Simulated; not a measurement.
**CH3Ga (triplet): correlated methods under varied settings at distance C1–Ga2 = 2.122 Å**

Aim: run CH3Ga (triplet) at one geometry under a spread of methods and options, and see what each costs and gives.

Program: an electronic-structure code, Gaussian basis. Level of theory: the settings change from run to run. These are calculated values, not measurements.

24 further runs of the same task are left out: 4 for a known fault of the program, 1 for a mislabelled method, 15 that didn't finish, 4 set aside as unsound or not needed.

## 1. The system

The geometry derives from a PBE0/def2-TZVP stationary point (not a proven minimum). One bond is set to the value named and the two fragments are kept rigid. No spin-orbit coupling is included. The filled d shell of Ga may be among the frozen orbitals whatever the setting's name suggests; the logs give the count.

5 atoms, charge 0, spin multiplicity 3.

Atoms are counted from 1 here; the program's logs count them from 0.

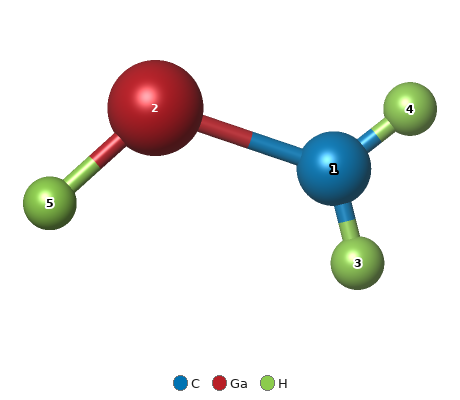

The geometry (carbon blue, gallium red, hydrogen green); atoms are numbered from 1 in the order of the file.

## 2. MP2 on UHF/STO-3G

Contents of in.yaml:

```yaml
crystal:
  periodic: [false, false, false]
  atoms:
    - {symbol: C, position_ang: [0.000000, 0.091439, 1.763732]}
    - {symbol: Ga, position_ang: [0.000000, -0.038395, -0.354293]}
    - {symbol: H, position_ang: [0.000000, 1.042088, 2.296537]}
    - {symbol: H, position_ang: [0.000000, -0.776688, 2.417605]}
    - {symbol: H, position_ang: [0.000000, 1.300954, -1.223161]}
basis:
  gaussian: {orbitals: STO-3G, fitting: {mean_field: def2-universal-jkfit}}
magnetization: {spin_polarized: true, initial_magnetization: 2}
correlation: {method: mp2, electrons: all}
scf: {lower_state_search: full}
```

Started as:

```bash
dft run in.yaml --threads 1 --pin off --events-out ev --progress --plain --max-ram 2393MiB
```

The log of the run:

```text
Functional definition: HF
  name "HF"
  cite "Fock, Z. Phys. 61, 126 (1930) doi:10.1007/BF01340294"
  parent pbe
  exchange = exact_x
  correlation = 0
395 factors; integrals over basis functions are off by at most 1.6e-2 eV
mean field evaluation 1: about -52785.7634 eV, gradient 7.9e0 eV
mean field evaluation 2: about -52786.9496 eV, gradient 4.0e0 eV
mean field evaluation 4: about -52787.8445 eV, gradient 3.6e0 eV
mean field evaluation 8: about -52787.8448 eV, gradient 3.6e0 eV
mean field evaluation 16: about -52790.7907 eV, gradient 2.8e-3 eV
mean field evaluation 32: about -52787.2088 eV, gradient 2.8e0 eV
mean field evaluation 64: about -52788.5687 eV, gradient 4.5e0 eV
mean field evaluation 96: about -52791.4417 eV, gradient 3.4e-1 eV
mean field evaluation 128: about -52790.7907 eV, gradient 9.9e-3 eV
mean field evaluation 160: about -52790.7906 eV, gradient 1.1e-1 eV
mean field evaluation 192: about -52791.4610 eV, gradient 2.9e-1 eV
mean field evaluation 224: about -52790.4647 eV, gradient 1.5e0 eV
mean field evaluation 256: about -52791.0048 eV, gradient 1.1e0 eV
mean field evaluation 288: about -52790.5517 eV, gradient 3.2e-1 eV
mean field evaluation 320: about -52786.8331 eV, gradient 3.5e0 eV
mean field evaluation 352: about -52790.7423 eV, gradient 5.2e-1 eV
mean field evaluation 384: about -52790.7891 eV, gradient 3.3e-1 eV
mean field evaluation 416: about -52790.6976 eV, gradient 3.4e-1 eV
mean field evaluation 448: about -52787.7497 eV, gradient 4.8e0 eV
mean field -52791.46208588 eV, -1940.0504483178 hartree, gradient 1.9e-9 eV, S^2 2.923707; 28 other end points of the search recorded, 0 dependent functions left out
reference -52791.46208588 eV, -1940.0504483178 hartree; 21, 19 occupied and 5, 7 virtual orbitals, 395 factors
second order -1.65417814 eV of doubles, -0.00000000 eV of singles
Total energy: -52793.11626402 eV, -1940.1112382431 hartree
```

Run time: 8.5 s. Hardware: 1 thread of Intel Xeon Platinum 8488C, shared host.

From the report: ⟨S²⟩ of the determinant 2.924 (pure triplet: 2.00). The determinant is far from a pure spin state, so its energy mixes those of several spin states (harmless only where they are near-degenerate, as at dissociation).

## 3. NEVPT4(SD)(4,6)/STO-3G

in.yaml: that of step 2 with these lines changed.

```diff
@@ -9,5 +9,5 @@
 basis:
-  gaussian: {orbitals: STO-3G, fitting: {mean_field: def2-universal-jkfit}}
-magnetization: {spin_polarized: true, initial_magnetization: 2}
-correlation: {method: mp2, electrons: all}
-scf: {lower_state_search: full}
+  gaussian: {orbitals: STO-3G}
+magnetization: {spin_polarized: false, initial_magnetization: 2}
+hamiltonian: {pseudopotentials: {relativity: scalar}}
+correlation: {method: fic_nevpt4_sd, electrons: all, active_space: {window: {electrons: 4, orbitals: 6}}}
```

The command is unchanged.

The log of the run:

```text
Functional definition: HF
  name "HF"
  cite "Fock, Z. Phys. 61, 126 (1930) doi:10.1007/BF01340294"
  parent pbe
  exchange = exact_x
  correlation = 0
278 factors; integrals over basis functions are off by at most 5.9e-5 eV
mean field evaluation 1: about -53186.4156 eV, gradient 9.6e0 eV
mean field evaluation 2: about -53186.4365 eV, gradient 9.5e0 eV
mean field evaluation 4: about -53188.9431 eV, gradient 5.7e0 eV
mean field evaluation 8: about -53189.1902 eV, gradient 5.7e0 eV
mean field evaluation 16: about -53191.1278 eV, gradient 4.0e-3 eV
mean field evaluation 32: about -53189.6774 eV, gradient 2.1e-3 eV
mean field evaluation 64: about -53185.3778 eV, gradient 4.9e0 eV
mean field evaluation 96: about -53190.0821 eV, gradient 6.6e0 eV
mean field evaluation 128: about -53191.1277 eV, gradient 1.2e-1 eV
mean field evaluation 160: about -53190.9361 eV, gradient 7.7e-1 eV
mean field evaluation 192: about -53191.1281 eV, gradient 1.4e-3 eV
mean field evaluation 224: about -53189.6027 eV, gradient 5.9e0 eV
mean field -53191.12814359 eV, -1954.7379050352 hartree, gradient 9.6e-6 eV, S^2 2.000000; 16 other end points of the search recorded, 0 dependent functions left out
reference -53191.12814359 eV, -1954.7379050352 hartree; 21, 19 occupied and 5, 7 virtual orbitals, 278 factors
state -53191.96326862 eV, -1954.7685953140 hartree
state -53191.96326862 eV, -1954.7685953140 hartree; corrected -53194.54199054 eV, -1954.8633615969 hartree
WARN: 1 active orbitals are nearly empty or full. The corrections depend on them more than the energy does, and are more stable in an active space without them
Total energy: -53194.54199054 eV, -1954.8633615969 hartree
Relativity: scalar
```

Wall time 6 s (1 thread of Intel Xeon Platinum 8488C, shared host).

From the report: 108 determinants; active occupations 1.57, 1.00, 1.00, 0.43, 0.00, 0.00. The report marks this result as in doubt.

## 4. HF/6-31G*

Contents of in.yaml:

```yaml
crystal:
  periodic: [false, false, false]
  atoms:
    - {symbol: C, position_ang: [0.000000, 0.091439, 1.763732]}
    - {symbol: Ga, position_ang: [0.000000, -0.038395, -0.354293]}
    - {symbol: H, position_ang: [0.000000, 1.042088, 2.296537]}
    - {symbol: H, position_ang: [0.000000, -0.776688, 2.417605]}
    - {symbol: H, position_ang: [0.000000, 1.300954, -1.223161]}
basis:
  gaussian: {orbitals: "6-31G*"}
magnetization: {spin_polarized: true, initial_magnetization: 2}
hamiltonian: {xc: hf}
accuracy: high
output: {orbitals: {seedname: orbitals}}
```

The command is unchanged.

The log of the run:

```text
Functional definition: HF
  name "HF"
  cite "Fock, Z. Phys. 61, 126 (1930) doi:10.1007/BF01340294"
  parent pbe
  exchange = exact_x
  correlation = 0
1084 factors; integrals over basis functions are off by at most 4.3e-9 eV
mean field evaluation 1: about -53400.6651 eV, gradient 1.2e1 eV
mean field evaluation 2: about -53400.6954 eV, gradient 1.2e1 eV
mean field evaluation 4: about -53401.9855 eV, gradient 2.1e0 eV
mean field evaluation 8: about -53402.0594 eV, gradient 1.8e-1 eV
mean field evaluation 16: about -53402.0605 eV, gradient 1.4e-7 eV
mean field -53402.06054826 eV, -1962.4895279320 hartree, gradient 2.3e-8 eV, S^2 2.022102; 0 other end points of the search recorded, 0 dependent functions left out
reference -53402.06054826 eV, -1962.4895279320 hartree; 21, 19 occupied and 35, 37 virtual orbitals, 1084 factors
Total energy: -53402.06054826 eV, -1962.4895279320 hartree
```

Wall time 1.9 s (1 thread of Intel Xeon Platinum 8488C, shared host).

From the report: ⟨S²⟩ of the determinant 2.022 (pure triplet: 2.00).

## 5. BCCD on UHF/6-31G*

in.yaml: that of step 4 with these lines changed.

```diff
@@ -11,4 +11,2 @@
 magnetization: {spin_polarized: true, initial_magnetization: 2}
-hamiltonian: {xc: hf}
-accuracy: high
-output: {orbitals: {seedname: orbitals}}
+correlation: {method: bccd, electrons: outside_noble_gas}
```

The command is unchanged.

The log of the run:

```text
Functional definition: HF
  name "HF"
  cite "Fock, Z. Phys. 61, 126 (1930) doi:10.1007/BF01340294"
  parent pbe
  exchange = exact_x
  correlation = 0
549 factors; integrals over basis functions are off by at most 7.1e-4 eV
mean field evaluation 1: about -53400.6758 eV, gradient 1.2e1 eV
mean field evaluation 2: about -53400.6960 eV, gradient 1.2e1 eV
mean field evaluation 4: about -53401.9860 eV, gradient 2.1e0 eV
mean field evaluation 8: about -53402.0593 eV, gradient 1.8e-1 eV
mean field evaluation 16: about -53400.6760 eV, gradient 1.2e1 eV
mean field evaluation 32: about -53399.4398 eV, gradient 4.9e-1 eV
mean field evaluation 64: about -53397.8658 eV, gradient 5.0e0 eV
mean field evaluation 96: about -53399.4710 eV, gradient 7.2e-2 eV
mean field -53402.06042601 eV, -1962.4895234394 hartree, gradient 2.0e-6 eV, S^2 2.022102; 1 other end points of the search recorded, 0 dependent functions left out
determinant -53402.06042601 eV, -1962.4895234394 hartree, with singles and doubles -53406.82549066 eV, -1962.6646363353 hartree
determinant -53399.47145730 eV, -1962.3943805940 hartree, with singles and doubles -53404.41700905 eV, -1962.5761262687 hartree
15 core orbitals not correlated: weight in the atoms' cores, before any rotation towards them, 0.998 or more for the frozen orbitals, at most 0.002 for the correlated occupied ones
reference -53402.06042601 eV, -1962.4895234394 hartree; 6, 4 occupied and 35, 37 virtual orbitals, 549 factors
second order -3.96399808 eV of doubles, -0.00000000 eV of singles
cycle   1  -4.75642408 eV  change    8.6e-3 eV  update   5.1e-3
cycle   2  -4.75548285 eV  change    9.4e-4 eV  update   1.9e-3
cycle   3  -4.75443755 eV  change    1.0e-3 eV  update   1.2e-3
cycle   4  -4.75466734 eV  change   -2.3e-4 eV  update   5.8e-4
cycle   5  -4.75464750 eV  change    2.0e-5 eV  update   2.4e-4
cycle   6  -4.75465956 eV  change   -1.2e-5 eV  update   8.7e-5
cycle   7  -4.75467643 eV  change   -1.7e-5 eV  update   3.0e-5
cycle   8  -4.75467711 eV  change   -6.8e-7 eV  update   1.1e-5
Total energy: -53406.81510313 eV, -1962.6642546005 hartree
```

Wall time 2.7 s (1 thread of Intel Xeon Platinum 8488C, shared host).

From the report: ⟨S²⟩ of the determinant 2.022 (pure triplet: 2.00); correlation -4.7547 eV; largest double amplitude 0.03.

## 6. CCSD(T) on UHF/def2-mTZVP

in.yaml: that of step 5 with these lines changed.

```diff
@@ -9,4 +9,4 @@
 basis:
-  gaussian: {orbitals: "6-31G*"}
+  gaussian: {orbitals: def2-mTZVP}
 magnetization: {spin_polarized: true, initial_magnetization: 2}
-correlation: {method: bccd, electrons: outside_noble_gas}
+correlation: {method: ccsd_t, electrons: outside_noble_gas}
```

The command is unchanged.

The log of the run:

```text
Functional definition: HF
  name "HF"
  cite "Fock, Z. Phys. 61, 126 (1930) doi:10.1007/BF01340294"
  parent pbe
  exchange = exact_x
  correlation = 0
613 factors; integrals over basis functions are off by at most 1.1e-3 eV
mean field evaluation 1: about -53408.2181 eV, gradient 1.5e1 eV
mean field evaluation 2: about -53408.2195 eV, gradient 1.5e1 eV
mean field evaluation 4: about -53409.9182 eV, gradient 2.4e0 eV
mean field evaluation 8: about -53410.0095 eV, gradient 2.0e-1 eV
mean field evaluation 16: about -53409.9926 eV, gradient 1.0e0 eV
mean field evaluation 32: about -53403.3913 eV, gradient 1.8e1 eV
mean field evaluation 64: about -53406.2890 eV, gradient 6.0e0 eV
mean field evaluation 96: about -53407.4477 eV, gradient 7.0e-2 eV
mean field -53410.01113164 eV, -1962.7817064820 hartree, gradient 2.8e-6 eV, S^2 2.021423; 2 other end points of the search recorded, 0 dependent functions left out
determinant -53410.01113164 eV, -1962.7817064820 hartree, with singles and doubles -53414.95389601 eV, -1962.9633497223 hartree
determinant -53407.44755697 eV, -1962.6874968506 hartree, with singles and doubles -53412.57958434 eV, -1962.8760953775 hartree
15 core orbitals not correlated: weight in the atoms' cores, before any rotation towards them, 0.997 or more for the frozen orbitals, at most 0.003 for the correlated occupied ones
reference -53410.01113164 eV, -1962.7817064820 hartree; 6, 4 occupied and 43, 45 virtual orbitals, 613 factors
second order -4.15299392 eV of doubles, -0.00000000 eV of singles
cycle   1  -4.92733030 eV  change   -1.5e-1 eV  update   1.9e-2
cycle   2  -4.94145948 eV  change   -1.4e-2 eV  update   6.0e-3
cycle   3  -4.94463155 eV  change   -3.2e-3 eV  update   2.0e-3
cycle   4  -4.94544645 eV  change   -8.1e-4 eV  update   7.3e-4
cycle   5  -4.94570229 eV  change   -2.6e-4 eV  update   3.5e-4
cycle   6  -4.94581933 eV  change   -1.2e-4 eV  update   1.4e-4
cycle   7  -4.94587219 eV  change   -5.3e-5 eV  update   5.7e-5
cycle   8  -4.94586940 eV  change    2.8e-6 eV  update   2.4e-5
cycle   9  -4.94586088 eV  change    8.5e-6 eV  update   9.7e-6
perturbative correction -0.15137795 eV, -0.0055630370 hartree
Total energy: -53415.10837047 eV, -1962.9690265540 hartree
```

Wall time 3.4 s (1 thread of Intel Xeon Platinum 8488C, shared host).

From the report: ⟨S²⟩ of the determinant 2.021 (pure triplet: 2.00); correlation -5.0972 eV; T1 0.020; largest double amplitude 0.03.

## 7. All runs side by side

 † marks a result that the program doubts.

```tsv
level	correlated	functions	energy (eV)	time
MP2 on UHF/STO-3G	all	26	-52793.1163	8.5 s
NEVPT4(SD)(4,6)/STO-3G (relativity set) †	all	26	-53194.5420	6 s
HF/6-31G*		56	-53402.0605	1.9 s
BCCD on UHF/6-31G*	outside noble gas	56	-53406.8151	2.7 s
CCSD(T) on UHF/def2-mTZVP	outside noble gas	64	-53415.1084	3.4 s
```

## 8. Results

| quantity | value |
| --- | --- |
| runs | 5 |
| quickest | HF/6-31G*, 1.9 s |
| slowest | MP2 on UHF/STO-3G, 8.5 s |

What this shows: Total energies in different bases, with other cores or another treatment of relativity can't be set against each other. MP2 on UHF/STO-3G took 5 times as long as HF/6-31G*; the jobs differ in more than the method.
